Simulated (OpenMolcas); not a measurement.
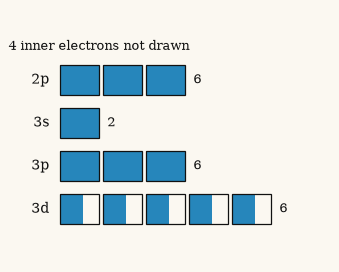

The outer shells of the leading configuration of the lowest level: a box for each of the 2l + 1 orbitals, shaded by the share of the shell that is filled, with the electron count at the right.

# Fe²⁺: multiconfigurational calculation (part 1 of 2)

Fe²⁺, among 6 point charges of −1.43 e at 2.03 Å, octahedron (Oh), whose field is part of the energies. Computed at this level: state-averaged CASSCF, active space 6 electrons in the shell 3d, basis ANO-RCC-VDZP, DKH2 scalar Hamiltonian, spin-orbit coupling by RASSI with atomic mean-field integrals (OpenMolcas).

### Input
```
&GATEWAY
Coord
1

Fe 0.0 0.0 0.0
Basis=ANO-RCC-VDZP
Group=XYZ
NoMove
AngMom=0.0 0.0 0.0
AMFI
XField
3 Angstrom 0
2.030000 0.000000 0.000000 -1.430000
0.000000 2.030000 0.000000 -1.430000
0.000000 0.000000 2.030000 -1.430000
&SEWARD
&RASSCF
FileOrb=start.orb
Symmetry=1
Spin=5
nActEl=6 0 0
Inactive=3 6
Ras2=5 0
CIRoot=5 5 1
SDav=5
CIMx=300
Iter=120 100
PrWF=0.3
OrbListing=Nothing
MaxOrb=0
>>> COPY $Project.JobIph JOB001
&RASSCF
FileOrb=start.orb
Symmetry=1
Spin=3
nActEl=6 0 0
Inactive=3 6
Ras2=5 0
CIRoot=45 45 1
SDav=45
CIMx=300
Iter=120 100
PrWF=0.3
OrbListing=Nothing
MaxOrb=0
>>> COPY $Project.JobIph JOB002
&RASSCF
FileOrb=start.orb
Symmetry=1
Spin=1
nActEl=6 0 0
Inactive=3 6
Ras2=5 0
CIRoot=50 50 1
SDav=50
CIMx=300
Iter=120 100
PrWF=0.3
OrbListing=Nothing
MaxOrb=0
>>> COPY $Project.JobIph JOB003
&RASSI
NrOfJobIphs=3 5 45 50
1 2 3 4 5
1 2 3 4 5 6 7 8 9 10 11 12 13 14 15 16 17 18 19 20 21 22 23 24 25 26 27
28 29 30 31 32 33 34 35 36 37 38 39 40 41 42 43 44 45
1 2 3 4 5 6 7 8 9 10 11 12 13 14 15 16 17 18 19 20 21 22 23 24 25 26 27
28 29 30 31 32 33 34 35 36 37 38 39 40 41 42 43 44 45 46 47 48 49 50
IphNames
JOB001
JOB002
JOB003
EJob
SpinOrbit
DIPRint=1.0
SOCoupling=1000.0
Subsets=2
Property=9
'ANGMOM' 1 'ANGMOM' 2 'ANGMOM' 3 'MLTPL  1' 1 'MLTPL  1' 2 'MLTPL  1' 3
'AMFI' 1 'AMFI' 2 'AMFI' 3
SOProperty=3
'ANGMOM' 1 'ANGMOM' 2 'ANGMOM' 3
```

The file start.orb holds starting orbitals from an earlier step. A driver script formed the levels outside the program, from RASSI's spin-orbit matrix and the active-space energies, averaged over the components of each term or state.

Hardware: 1 thread of Arm Neoverse V2, 24 GiB of memory available, shared host.

Launched with:
```bash
OMP_NUM_THREADS=1 MOLCAS_MEM=1689 MOLCAS_PROJECT=a pymolcas a.inp > a.log  # once for each step of the input, in one work folder
```

### Output (extracts)
```
--- SEWARD ---
Basis set label: FE.ANO-RCC...5S4P2D1F.

      Electronic valence basis set:
      ------------------
      Associated Effective Charge  26.000000 au
      Associated Actual Charge     26.000000 au
      Nuclear Model: Point charge

      Shell  nPrim  nBasis  Cartesian Spherical Contaminant
         s      21       5        X
         p      15       4        X
         d      10       2                 X
         f       6       1                 X
                  Relativistic Douglas-Kroll-Hess integrals:
                    - DKH order of Hamiltonian: 2
                    - DKH order of Properties : 0
                  Atomic mean-field integrals
--- RASSCF ---
Wave function specifications:
      -----------------------------

      Number of closed shell electrons          18
      Number of electrons in active shells       6
      Max number of holes in RAS1 space          0
      Max nr of electrons in RAS3 space          0
      Number of inactive orbitals                9
      Number of active orbitals                  5
      Number of secondary orbitals              20
      Spin quantum number                      2.0
      State symmetry                             1
Orbital specifications:
      -----------------------

      Symmetry species                           1   2
                                                ag  au
      Frozen orbitals                            0   0
      Inactive orbitals                          3   6
      Active orbitals                            5   0
      RAS1 orbitals                              0   0
      RAS2 orbitals                              5   0
      RAS3 orbitals                              0   0
      Secondary orbitals                         7  13
      Deleted orbitals                           0   0
      Number of basis functions                 15  19
      Number of CSFs                             5
      Number of root(s) required                 5
      Iter CI   SX   CI       RASSCF       Energy    max ROT     max BLB   max BLB  Level Ln srch  Step   QN
          iter iter root      energy       change     param      element    value   shift minimum  type update
 Nr of preliminary CI iterations:   1
      Total energies have been shifted. Add                -1000.00 au
        1   1    5    0  -274.95345869    0.00E+00  -8.33E-02    6  13 1  1.78E-01*  0.32   0.00    SX    NO
        2   1    5    0  -274.98416028   -3.07E-02*  3.31E-02    6  12 2  1.41E-01*  0.49   0.00    SX    NO
        3   1    5    0  -274.99264437   -8.48E-03* -1.85E-02    6  12 2 -5.40E-02*  0.40   0.00    SX    NO
        4   1    5    0  -274.99446250   -1.82E-03*  9.32E-03    6  12 2  3.28E-02*  0.45   0.00    SX    NO
        5   1    5    0  -274.99500976   -5.47E-04* -3.08E-03    6  12 2 -1.65E-02*  0.42   0.66    QN   YES
        6   1    4    0  -274.99521085   -2.01E-04* -2.80E-04    8  15 1  6.07E-04*  0.43   1.01    QN   YES
        7   1    3    0  -274.99521144   -5.92E-07* -1.72E-04    8  15 1  2.00E-04*  0.43   1.61    LS   YES
        8   1    4    0  -274.99521154   -9.97E-08*  3.03E-05    6  12 2  8.36E-05   0.43   1.00    QN   YES
        9   1    3    0  -274.99521155   -9.55E-09   2.86E-06    4  11 1 -5.55E-06   0.43   1.06    QN   YES
      Convergence after  9 iterations
       10   1    3    0  -274.99521155   -9.25E-11   2.86E-06    4  10 2 -2.42E-06   0.43   1.06    QN   YES
      Natural orbitals and occupation numbers for root  1
      sym 1:   2.000000   1.000000   1.000000   1.000000   1.000000
      Natural orbitals and occupation numbers for root  2
      sym 1:   1.000000   2.000000   1.000000   1.000000   1.000000
      Natural orbitals and occupation numbers for root  3
      sym 1:   2.000000   1.000000   1.000000   1.000000   1.000000
::    RASSCF root number  1 Total energy:  -1275.00333762
::    RASSCF root number  2 Total energy:  -1275.00333762
::    RASSCF root number  3 Total energy:  -1275.00333762
::    RASSCF root number  4 Total energy:  -1274.98302244
::    RASSCF root number  5 Total energy:  -1274.98302244
--- RASSCF ---
Wave function specifications:
      -----------------------------

      Number of closed shell electrons          18
      Number of electrons in active shells       6
      Max number of holes in RAS1 space          0
      Max nr of electrons in RAS3 space          0
      Number of inactive orbitals                9
      Number of active orbitals                  5
      Number of secondary orbitals              20
      Spin quantum number                      1.0
      State symmetry                             1
Orbital specifications:
      -----------------------

      Symmetry species                           1   2
                                                ag  au
      Frozen orbitals                            0   0
      Inactive orbitals                          3   6
      Active orbitals                            5   0
      RAS1 orbitals                              0   0
      RAS2 orbitals                              5   0
      RAS3 orbitals                              0   0
      Secondary orbitals                         7  13
      Deleted orbitals                           0   0
      Number of basis functions                 15  19
      Number of CSFs                            45
      Number of root(s) required                45
      Iter CI   SX   CI       RASSCF       Energy    max ROT     max BLB   max BLB  Level Ln srch  Step   QN
          iter iter root      energy       change     param      element    value   shift minimum  type update
 Nr of preliminary CI iterations:   1
      Total energies have been shifted. Add                -1000.00 au
        1   1    3    0  -274.84046506    0.00E+00   9.61E-03    8  15 1 -2.03E-02*  0.43   0.00    SX    NO
        2   1    5    0  -274.84114717   -6.82E-04* -2.49E-03    6  10 2 -1.89E-02*  0.41   0.00    SX    NO
        3   1    5    0  -274.84125934   -1.12E-04* -2.10E-03    6  10 2  5.45E-03*  0.42   0.00    SX    NO
        4   1    5    0  -274.84128710   -2.78E-05* -9.59E-04    6  10 2 -4.28E-03*  0.41   0.00    SX    NO
        5   1    4    0  -274.84129489   -7.79E-06* -3.72E-04    6  10 2  2.01E-03*  0.41   0.65    QN   YES
        6   1    3    0  -274.84129821   -3.32E-06*  1.05E-05    6  10 2 -4.99E-05   0.41   1.01    QN   YES
        7   1    3    0  -274.84129822   -3.70E-09   2.82E-06    6  10 2 -1.65E-05   0.41   1.35    QN   YES
      Convergence after  7 iterations
        8   1    3    0  -274.84129822   -2.87E-10   2.82E-06    8  15 1  2.63E-07   0.41   1.35    QN   YES
      Natural orbitals and occupation numbers for root  1
      sym 1:   1.827004   1.671608   0.384872   1.258849   0.857667
      Natural orbitals and occupation numbers for root  2
      sym 1:   1.826906   1.311640   0.797222   1.621250   0.442982
      Natural orbitals and occupation numbers for root  3
      sym 1:   1.160671   1.770573   0.982769   1.822328   0.263658
::    RASSCF root number  1 Total energy:  -1274.90991936
::    RASSCF root number  2 Total energy:  -1274.90991936
::    RASSCF root number  3 Total energy:  -1274.90991936
::    RASSCF root number  4 Total energy:  -1274.90326398
::    RASSCF root number  5 Total energy:  -1274.90326398
::    RASSCF root number  6 Total energy:  -1274.90326398
::    RASSCF root number  7 Total energy:  -1274.89704600
::    RASSCF root number  8 Total energy:  -1274.89704600
::    RASSCF root number  9 Total energy:  -1274.89704600
::    RASSCF root number 10 Total energy:  -1274.89067756
::    RASSCF root number 11 Total energy:  -1274.89067756
::    RASSCF root number 12 Total energy:  -1274.88503798
::    RASSCF root number 13 Total energy:  -1274.88503798
::    RASSCF root number 14 Total energy:  -1274.88503798
::    RASSCF root number 15 Total energy:  -1274.88195324
::    RASSCF root number 16 Total energy:  -1274.88195324
::    RASSCF root number 17 Total energy:  -1274.88195324
::    RASSCF root number 18 Total energy:  -1274.87476923
::    RASSCF root number 19 Total energy:  -1274.87364696
::    RASSCF root number 20 Total energy:  -1274.87364696
::    RASSCF root number 21 Total energy:  -1274.87364696
::    RASSCF root number 22 Total energy:  -1274.87287742
::    RASSCF root number 23 Total energy:  -1274.87287742
::    RASSCF root number 24 Total energy:  -1274.87287742
::    RASSCF root number 25 Total energy:  -1274.86611183
::    RASSCF root number 26 Total energy:  -1274.86611183
::    RASSCF root number 27 Total energy:  -1274.85868836
::    RASSCF root number 28 Total energy:  -1274.85511147
::    RASSCF root number 29 Total energy:  -1274.85511147
::    RASSCF root number 30 Total energy:  -1274.85511147
--- RASSCF ---
Wave function specifications:
      -----------------------------

      Number of closed shell electrons          18
      Number of electrons in active shells       6
      Max number of holes in RAS1 space          0
      Max nr of electrons in RAS3 space          0
      Number of inactive orbitals                9
      Number of active orbitals                  5
      Number of secondary orbitals              20
      Spin quantum number                      0.0
      State symmetry                             1
Orbital specifications:
      -----------------------

      Symmetry species                           1   2
                                                ag  au
      Frozen orbitals                            0   0
      Inactive orbitals                          3   6
      Active orbitals                            5   0
      RAS1 orbitals                              0   0
      RAS2 orbitals                              5   0
      RAS3 orbitals                              0   0
      Secondary orbitals                         7  13
      Deleted orbitals                           0   0
      Number of basis functions                 15  19
      Number of CSFs                            50
      Number of root(s) required                50
      Iter CI   SX   CI       RASSCF       Energy    max ROT     max BLB   max BLB  Level Ln srch  Step   QN
          iter iter root      energy       change     param      element    value   shift minimum  type update
 Nr of preliminary CI iterations:   1
      Total energies have been shifted. Add                -1000.00 au
        1   1    3    0  -274.76475602    0.00E+00  -4.67E-03    7  14 1 -9.14E-03*  0.41   0.00    SX    NO
        2   1    5    0  -274.76492256   -1.67E-04* -1.47E-03    6  10 2 -8.54E-03*  0.40   0.00    SX    NO
        3   1    5    0  -274.76495110   -2.85E-05* -1.12E-03    6  10 2  2.59E-03*  0.41   0.00    SX    NO
        4   1    4    0  -274.76495848   -7.37E-06* -5.46E-04    6  10 2 -2.01E-03*  0.40   0.00    SX    NO
        5   1    4    0  -274.76496065   -2.17E-06* -2.10E-04    6  10 2  9.77E-04*  0.40   0.64    QN   YES
        6   1    3    0  -274.76496163   -9.77E-07*  4.63E-06    6  10 2 -2.21E-05   0.40   1.00    QN   YES
        7   1    3    0  -274.76496163   -8.01E-10   1.43E-06    6  10 2 -6.84E-06   0.40   1.36    QN   YES
      Convergence after  7 iterations
        8   1    3    0  -274.76496163   -6.43E-11   1.43E-06    6   7 2  5.44E-08   0.40   1.36    QN   YES
      Natural orbitals and occupation numbers for root  1
      sym 1:   1.901304   1.901304   0.148044   1.901304   0.148044
      Natural orbitals and occupation numbers for root  2
      sym 1:   1.934122   1.251388   0.768513   1.684138   0.361839
      Natural orbitals and occupation numbers for root  3
      sym 1:   1.064318   1.934548   0.940868   1.870744   0.189522
::    RASSCF root number  1 Total energy:  -1274.87300706
::    RASSCF root number  2 Total energy:  -1274.86292122
::    RASSCF root number  3 Total energy:  -1274.86292122
::    RASSCF root number  4 Total energy:  -1274.86292122
::    RASSCF root number  5 Total energy:  -1274.85286525
::    RASSCF root number  6 Total energy:  -1274.85286525
::    RASSCF root number  7 Total energy:  -1274.85286525
::    RASSCF root number  8 Total energy:  -1274.84490133
::    RASSCF root number  9 Total energy:  -1274.84490133
::    RASSCF root number 10 Total energy:  -1274.84173048
::    RASSCF root number 11 Total energy:  -1274.83902847
::    RASSCF root number 12 Total energy:  -1274.83834518
::    RASSCF root number 13 Total energy:  -1274.83834518
::    RASSCF root number 14 Total energy:  -1274.83834518
::    RASSCF root number 15 Total energy:  -1274.83687004
::    RASSCF root number 16 Total energy:  -1274.83687004
::    RASSCF root number 17 Total energy:  -1274.83687004
::    RASSCF root number 18 Total energy:  -1274.82909678
::    RASSCF root number 19 Total energy:  -1274.82909678
::    RASSCF root number 20 Total energy:  -1274.82294172
::    RASSCF root number 21 Total energy:  -1274.82294172
::    RASSCF root number 22 Total energy:  -1274.82294172
::    RASSCF root number 23 Total energy:  -1274.80504714
::    RASSCF root number 24 Total energy:  -1274.80402381
::    RASSCF root number 25 Total energy:  -1274.80402381
::    RASSCF root number 26 Total energy:  -1274.80402381
::    RASSCF root number 27 Total energy:  -1274.78724724
::    RASSCF root number 28 Total energy:  -1274.78724724
::    RASSCF root number 29 Total energy:  -1274.76887913
::    RASSCF root number 30 Total energy:  -1274.76484829
```

(Continued in part 2.) Outcome of the run: converged.

The OpenMolcas run behind this took 22 s of wall time on one thread of Arm Neoverse V2. The machine was shared, so the time is rough.
